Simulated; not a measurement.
# Field-gradient calculation of TaN

- system: TaN (P1, 4 atoms in the cell)
- method: DFT, LDA, PAW with the program's default frozen-core files, scalar-relativistic, no spin polarisation

The structure derives from an entry of the Crystallography Open Database. It belongs to a series of runs on one base structure; here: equal xy, yz and zx shear strains of -2 %, PAW files. Figures and captions count atoms from 1; the log counts them from 0 in places.

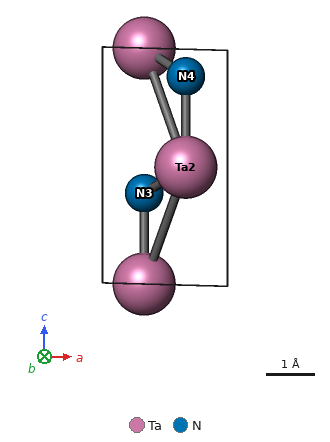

Figure 1. The structure as given in the input (ball-and-stick view of the cell of the calculation, along the b axis; atoms are numbered from 1 in the order of the input). An atom can appear more than once, as a periodic image.

Input file
```yaml
crystal:
  lattice:
    - [3.0500010905, -0.0305000109, -0.0305000109]
    - [-1.5514143296, 2.6566284314, -0.0111637788]
    - [-0.0494, -0.0494, 4.94]
  atoms:
    - { symbol: Ta, position: [0.3333333333, 0.6666666667, 0.0] }
    - { symbol: Ta, position: [0.6666666667, 0.3333333333, 0.5] }
    - { symbol: "N", position: [0.3333333333, 0.6666666667, 0.385] }
    - { symbol: "N", position: [0.6666666667, 0.3333333333, 0.885] }
kpoints:
  mp_grid: { grid: [9, 9, 5] }
scf:
  occupations: { method: fermi_dirac, width: 0.03 }
hamiltonian:
  xc: lda
  pseudopotentials: { kind: paw }
output:
  forces: true
  stress: true
  eigenvalues: true
  efg: { contact_densities: true }
  write_density: true
  write_potential: true
  elf: true
  volumetric_format: npy
```

Hardware: 1 thread of Intel Xeon @ 2.50GHz (Skylake/Cascade Lake), 189 GiB of memory available, shared host.

Launch command:
```bash
dft run input.yaml --threads 1 --pin off --max-ram 4096MiB --backend cpu --events-out ev --progress --plain --runs-dir out
```

Log
```
Ta: output.efg is read without spin–orbit coupling, which moves field gradients at and beside such atoms by some per cent and up to a factor of two; PAW files take it under magnetization.noncollinear and magnetization.spin_orbit
Engine: dft, x86_64-unknown-linux-gnu
Pseudopotentials: kind: paw
Pseudopotential: Ta, paw, valence charge 13, recommended cutoff 420 eV (normal), Ta.paw
Pseudopotential: N, paw, valence charge 5, recommended cutoff 420 eV (normal), N.paw
Functional definition: SPW92
  exchange = slater_x
  correlation = pw_c
Crystal: 4 atoms, lattice volume = 39.786 Å³
Basis set: ecut = 420 eV, 765 PW (Γ)
Bands: 22, of which v1, the nominal top of the filled ones, is band 18 counted from 1 (17 counted from 0)
Symmetry: 1 space group operations
Space group: P1 (ITA 1), of the structure as read, at distance tolerance 3.4e-5 Å
k-points: 203 of 405 (time reversal used)
Non-local potential: Ta, projectors of the file, l = 0: 3, l = 1: 2, l = 2: 2, l = 3: 1
Non-local potential: N, projectors of the file, l = 0: 2, l = 1: 2, l = 2: 1
PAW form: soft (Blöchl's): semilocal exchange-correlation on the pseudo side does not see the compensation charge
PAW frozen core: Ta, regenerated for the run's functional, and the local potential with it (the file was generated under x = pbe(κ = 0.804, μ = 0.2195149727645171), c = pbe(β = 0.06672455060314922))
PAW frozen core: N, regenerated for the run's functional, and the local potential with it (the file was generated under x = pbe(κ = 0.804, μ = 0.2195149727645171), c = pbe(β = 0.06672455060314922))
PAW one-centre angular grid: Ta, 590 points (default); XC on 64 Gauss nodes
PAW one-centre angular grid: N, 110 points (default); XC on 64 Gauss nodes
Initial density: superposition of atomic densities (neutral atoms: chi_scale 0, normalization atom), corrected by the library's trained network
Initial wavefunctions: pseudopotential atomic-orbital guess
Functional: x = slater, c = lda
SCF iter   1: F=—  HF=-20112.397378 eV  |F-HF|=—  |Δ(HF+E_count)|=         —  Δρ=3.32e-2  dr2=4.29e-1  ethr=1.77e-3  ⟨swp⟩=5.9  Hψ=21178  notcnv=0
preconditioner: auto → Kerker (q_TF=auto, 2.683 Å⁻¹)  [metal: Δε(μ)=0.016 eV  Ē_g=10.048 eV  σ=0.030 eV  W_gap=0.13  n_scr=14 (ndim 8)  ℏωp=26.3 eV  f_vac=0.000  D(μ)=1.74/eV (n_scr^D=22)]
SCF iter   2: F=—  HF=-20112.287630 eV  |F-HF|=—  |Δ(HF+E_count)|=   1.10e-1  Δρ=8.50e-3  dr2=2.04e-2  ethr=1.19e-3  ⟨swp⟩=2.1  Hψ=7804  notcnv=0
SCF iter   3: F=—  HF=-20112.282785 eV  |F-HF|=—  |Δ(HF+E_count)|=   4.85e-3  Δρ=3.86e-3  dr2=3.24e-3  ethr=5.66e-5  ⟨swp⟩=2.0  Hψ=6691  notcnv=0
SCF iter   4: F=—  HF=-20112.281993 eV  |F-HF|=—  |Δ(HF+E_count)|=   7.92e-4  Δρ=5.06e-4  dr2=7.37e-5  ethr=9.00e-6  ⟨swp⟩=2.3  Hψ=5976  notcnv=0
SCF iter   5: F=—  HF=-20112.281983 eV  |F-HF|=—  |Δ(HF+E_count)|=   9.91e-6  Δρ=1.47e-4  dr2=6.07e-6  ethr=2.05e-7  ⟨swp⟩=2.0  Hψ=6461  notcnv=0
SCF iter   6: F=—  HF=-20112.281982 eV  |F-HF|=—  |Δ(HF+E_count)|=   1.25e-6  Δρ=2.76e-5  dr2=2.01e-7  ethr=1.69e-8  ⟨swp⟩=2.0  Hψ=6420  notcnv=0
SCF iter   7: F=-20112.281982 eV  HF=-20112.281982 eV  |F-HF|=3.67e-8  |Δ(HF+E_count)|=   1.07e-8  Δρ=1.08e-5  dr2=4.30e-8  ethr=2.78e-10  ⟨swp⟩=10.0  Hψ=31974  notcnv=0
SCF 1 converged in 7 iterations: F = -20112.281982 eV  dr2 = 4.30e-8
  greatest PAW one-centre occupation: 1.000 electrons in one spin orbital (limit 2), on the Ta atom at site 1 (counted from 0), in its partial waves of l = 0
```

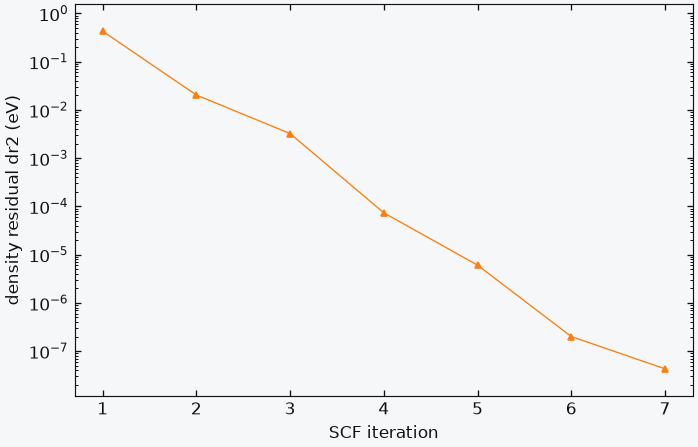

Figure 2. Convergence of the self-consistent field: density residual dr2 against the SCF iteration. The residual falls at every step.

```
SCF converged after 7 iterations
Free energy (F): -20112.281982 eV
Harris-Foulkes:  -20112.281982 eV  (|F-HF|=3.67e-8)
Internal energy: -20112.276932 eV  (E = F + TS)
E sigma→0 (E₀):  -20112.279457 eV
Entropy (-TS):   -0.005050 eV (-1.263 meV/atom)
Fermi energy:    22.341264 eV
--- Per-component energies (eV) ---
  E_band       = -58.262987
  E_kinetic    = 1042.678044
  E_local      = -1359.876288  (includes V_loc(G=0)·N_el)
  E_nonlocal   = 148.754566
  E_hartree    = 487.206687
  E_xc         = -565.013460
  E_vxc        = -575.812708  (∫ρ·V_xc dr)
  E_paw        = -16544.133817  (= ΣΔE_a)
  E_vpaw       = -288.419780  (= ΣTr[D̂ρ^β])
  E_aug_tail   = 0.000582  (compensation charges beyond the density's cutoff)
  E_ewald      = -3322.571140
  E_core_change = 0.677894  (= ΣΔE_core)
  E_smearing   = -0.005050  (= −TS)
  E_closure    = 0.000000  (closes the sum)
  Σ components = -20112.281982   (vs F -20112.281982, Δ=0.00e0)
--- Forces (eV/Å), atoms counted from 1 ---
  atom   1  Ta     1.25544250     0.43741992     2.25551318
  atom   2  Ta    -0.39525073     0.41609432     2.20639459
  atom   3  N      0.30654134    -0.41866591    -2.22764727
  atom   4  N     -1.16671675    -0.43485281    -2.23422273
  max |Σ_I F_I| component: 3.78e-5 eV/Å
--- Stress (GPa, compression-positive) ---
      126.887423       4.949650       1.882200
        4.949650     126.609892       1.874289
        1.882200       1.874289     101.677487
  P = ⅓ Tr σ = 118.3916 GPa (1183.916 kbar)
--- PAW observables at the nuclei: V_zz in 10²¹ V/m², potentials from the cell's mean, atoms counted from 1 ---
  atom   1  Ta V_zz =   +12.992640   η = 0.4233   by run symmetry: allowed
            electrostatic potential = -14505.517375 V   contact ρ = 8123737.722313 e/Å³
  atom   2  Ta V_zz =   +13.273566   η = 0.1566   by run symmetry: allowed
            electrostatic potential = -14505.518462 V   contact ρ = 8123737.370235 e/Å³
  atom   3  N  V_zz =    +1.012926   η = 0.1526   by run symmetry: allowed
            electrostatic potential = -532.320747 V   contact ρ = 1391.400864 e/Å³
  atom   4  N  V_zz =    +1.021427   η = 0.3862   by run symmetry: allowed
            electrostatic potential = -532.318714 V   contact ρ = 1391.402665 e/Å³
--- Band table (eV; the first three rows and the last of 203) ---
  k-point 0: bands = ["-45.9248", "-45.8275", "-13.7047", "-12.6116", "-12.6059", "-12.4130", "-12.4104", "-12.3358", "3.3154", "4.9355", "13.4671", "13.5997", "13.8798", "14.4104", "14.5782", "14.8533", "21.3804", "21.5370", "22.1679", "24.4202", "24.9056", "25.0711"]
  k-point 1: bands = ["-45.9156", "-45.8368", "-13.5872", "-12.5960", "-12.5888", "-12.4830", "-12.4287", "-12.4272", "3.5594", "4.8816", "13.5230", "13.5668", "13.7146", "14.2822", "14.3068", "14.4826", "21.7572", "21.9115", "22.6843", "24.7367", "24.8365", "25.0930"]
  k-point 2: bands = ["-45.8915", "-45.8612", "-13.2683", "-12.8491", "-12.5527", "-12.5465", "-12.4707", "-12.4704", "4.1235", "4.6368", "13.2739", "13.5162", "13.6999", "13.8674", "13.9945", "14.1691", "22.7706", "22.9016", "23.7395", "24.0967", "24.1626", "24.7703"]
  k-point 202: bands = ["-45.8359", "-45.7990", "-13.6604", "-13.4800", "-13.0225", "-12.9108", "-12.6899", "-12.5675", "5.3554", "5.8871", "12.9006", "13.5079", "14.6000", "15.4881", "15.8498", "16.5986", "19.9171", "21.8239", "22.9938", "23.5243", "24.3197", "25.5157"]
```

File rho_z.tsv
```
# z_ang	rho[e/angstrom^3]
# format = dft-planar-average/11
# lattice	3.050001090	-0.030500011	-0.030500011
# lattice	-1.551414330	2.656628431	-0.011163779
# lattice	-0.049400000	-0.049400000	4.940000000
# sites	4
# site	73	-0.017609190	1.760918951	-0.017609189
# site	73	1.491495951	0.840509470	2.445945400
# site	7	-0.036628190	1.741899951	1.884290811
# site	7	1.472476951	0.821490470	4.347845400
0.000000	1.425008e0
0.137236	1.312545e0
0.274472	1.161720e0
0.411708	9.538416e-1
0.548944	7.141844e-1
0.686180	5.015610e-1
0.823416	3.628801e-1
0.960652	3.084230e-1
1.097888	3.193510e-1
1.235123	3.767209e-1
1.372359	4.801840e-1
1.509595	6.329312e-1
1.646831	8.316447e-1
1.784067	1.062978e0
1.921303	1.297240e0
2.058539	1.478639e0
2.195775	1.551442e0
2.333011	1.516002e0
2.470247	1.425004e0
2.607483	1.312585e0
2.744719	1.161790e0
2.881955	9.539108e-1
3.019191	7.142306e-1
3.156427	5.015807e-1
3.293663	3.628819e-1
3.430899	3.084136e-1
3.568135	3.193320e-1
3.705370	3.766946e-1
3.842606	4.801537e-1
3.979842	6.328972e-1
4.117078	8.315950e-1
4.254314	1.062902e0
4.391550	1.297169e0
4.528786	1.478621e0
4.666022	1.551471e0
4.803258	1.516036e0
```

File v_z.tsv
```
# z_ang	v_es[eV]	v_tot[eV]
# format = dft-planar-average/11
# xc	lda
# density_cutoff_ev	1680
# datasets	Ta=:simpson_from_first_knot:soft:shift=-2157381	N=:simpson_from_first_knot:soft:shift=-528844
# lattice	3.050001090	-0.030500011	-0.030500011
# lattice	-1.551414330	2.656628431	-0.011163779
# lattice	-0.049400000	-0.049400000	4.940000000
# sites	4
# site	73	-0.017609190	1.760918951	-0.017609189
# site	73	1.491495951	0.840509470	2.445945400
# site	7	-0.036628190	1.741899951	1.884290811
# site	7	1.472476951	0.821490470	4.347845400
0.000000	-1.403337e-1	-1.683121e1
0.137236	1.932365e0	-1.414715e1
0.274472	4.416659e0	-1.079983e1
0.411708	7.365521e0	-6.780162e0
0.548944	1.054786e1	-2.424940e0
0.686180	1.355238e1	1.671613e0
0.823416	1.613853e1	5.058649e0
0.960652	1.807223e1	7.357956e0
1.097888	1.908309e1	8.292072e0
1.235123	1.869709e1	7.477468e0
1.372359	1.667013e1	4.767488e0
1.509595	1.326946e1	5.065942e-1
1.646831	9.154183e0	-4.581485e0
1.784067	5.126597e0	-9.629451e0
1.921303	1.751436e0	-1.397429e1
2.058539	-6.071243e-1	-1.711068e1
2.195775	-1.700487e0	-1.865218e1
2.333011	-1.479770e0	-1.848469e1
2.470247	-1.369118e-1	-1.682863e1
2.607483	1.935739e0	-1.414454e1
2.744719	4.419853e0	-1.079734e1
2.881955	7.368306e0	-6.777966e0
3.019191	1.055000e1	-2.423167e0
3.156427	1.355373e1	1.672912e0
3.293663	1.613902e1	5.059433e0
3.430899	1.807184e1	7.358143e0
3.568135	1.908187e1	8.291625e0
3.705370	1.869509e1	7.476449e0
3.842606	1.666744e1	4.766011e0
3.979842	1.326618e1	5.047809e-1
4.117078	9.150439e0	-4.583541e0
4.254314	5.122561e0	-9.631676e0
4.391550	1.747357e0	-1.397660e1
4.528786	-6.110186e-1	-1.711302e1
4.666022	-1.704131e0	-1.865457e1
4.803258	-1.483249e0	-1.848716e1
```

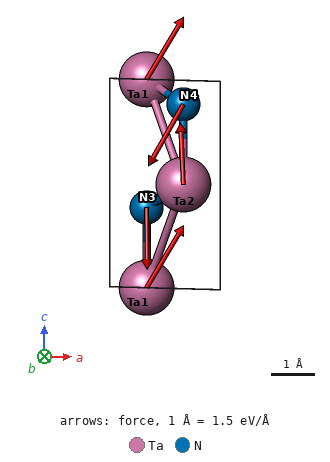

Figure 3. Forces on the atoms as red arrows (ball-and-stick view of the cell of the calculation, along the b axis; atoms are numbered from 1 in the order of the input). The largest act on Ta1 (2.62 eV/Å); N4 (2.56 eV/Å); N3 (2.29 eV/Å); Ta2 (2.28 eV/Å). The geometry is not a stationary point of this energy.

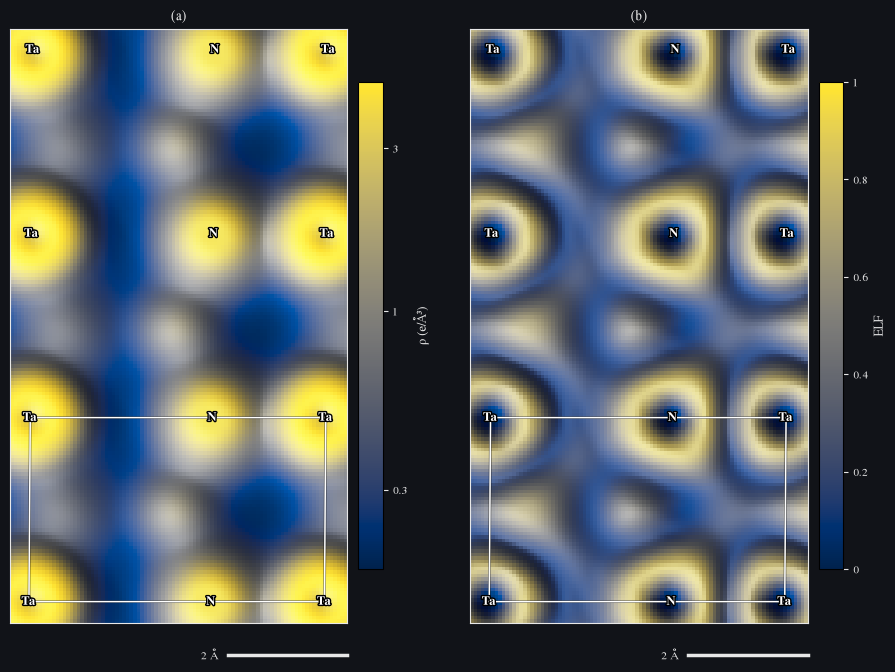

Figure 4. (a) valence pseudo-density; (b) electron localisation function on the (110) plane of the conventional cell. The section cuts through Ta and N sites. Ta–N (1.90 Å): ρ at the midpoint is about 1.2 e/Å³; the ELF peaks at about 0.80 in the valence shell of N, 0.6 Å from its nucleus, and drops to about 0.30 between the two atoms (a polar contact without a shared pair, in a metal). Ta–Ta (3.08 Å): the density is about 0.43 e/Å³ at the midpoint; the ELF is about 0.45 at the midpoint (no shared electron pair). Away from the nuclei the density in this plane falls to 0.18 e/Å³ at its lowest. The strong features right at Ta lie inside the PAW spheres (semicore, d or f shells) and say nothing about bonding. Core electrons are frozen (PAW), so the fields are smoothed inside the atomic spheres.

Summary

```csv
quantity,value
outcome,converged
space group (tolerance 0.01 Å),P1 (1)
electrons treated,36
free energy,−20112.2820 eV
Fermi energy,22.341 eV
pressure,118.39 GPa
field gradient V_zz (10²¹ V/m²),"Ta 12.99, Ta 13.27, N 1.01, N 1.02"
largest force (length of the vector),2.618 eV/Å
wall time,56 s
peak memory,0.52 GiB
```

Remarks

Warnings of the run: the field gradients leave out spin–orbit coupling. Spin–orbit coupling is left out, which matters for Ta. The cell is under a pressure of 118 GPa at this level, so it is not at its equilibrium volume.
